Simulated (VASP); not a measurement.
# Atoms in LaIr₂Si₂

LaIr₂Si₂, tetragonal, space group I4/mmm (No. 139); a = 4.115 Å and c = 10.262 Å. The picture shows the structure after relaxing cell and atoms with vdW-DF in VASP.

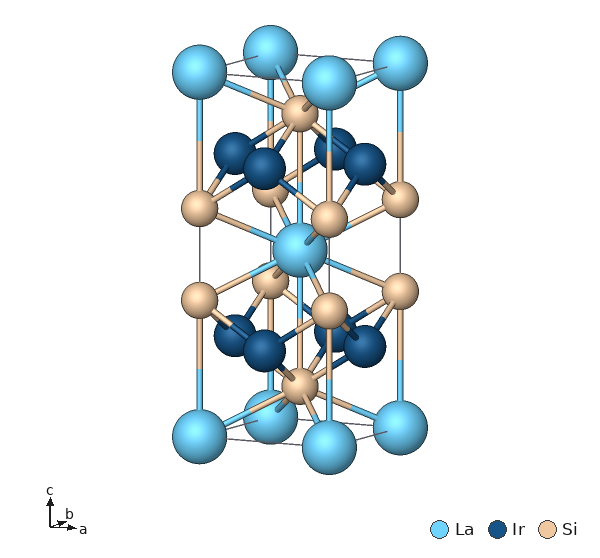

The picture shows more atoms than one cell owns: a corner is shared by eight cells, an edge by four and a face by two. That gives:

| element | place | drawn | share of each | atoms |
| --- | --- | --- | --- | --- |
| La | at a corner | 8 | 1/8 | 1 |
| La | inside | 1 | 1 | 1 |
| Ir | on a face | 8 | 1/2 | 4 |
| Si | on an edge | 8 | 1/4 | 2 |
| Si | inside | 2 | 1 | 2 |

So the cell holds 2 La, 4 Ir and 4 Si, which is two formula units of LaIr₂Si₂.

Its volume is 173.80 Å³ and the atoms in it weigh 1159.02 u, so the density is 1159.02 × 1.6605 / 173.80 = 11.07 g/cm³.

Measured cost: 6.9 min on 8 MPI ranks of Intel Xeon Platinum 8488C (Sapphire Rapids), shared host (VASP, cell relaxation, vdW-DF-cx, LaSi2Ir2, 5 atoms, k-mesh 8×8×8, cutoff 450 eV).
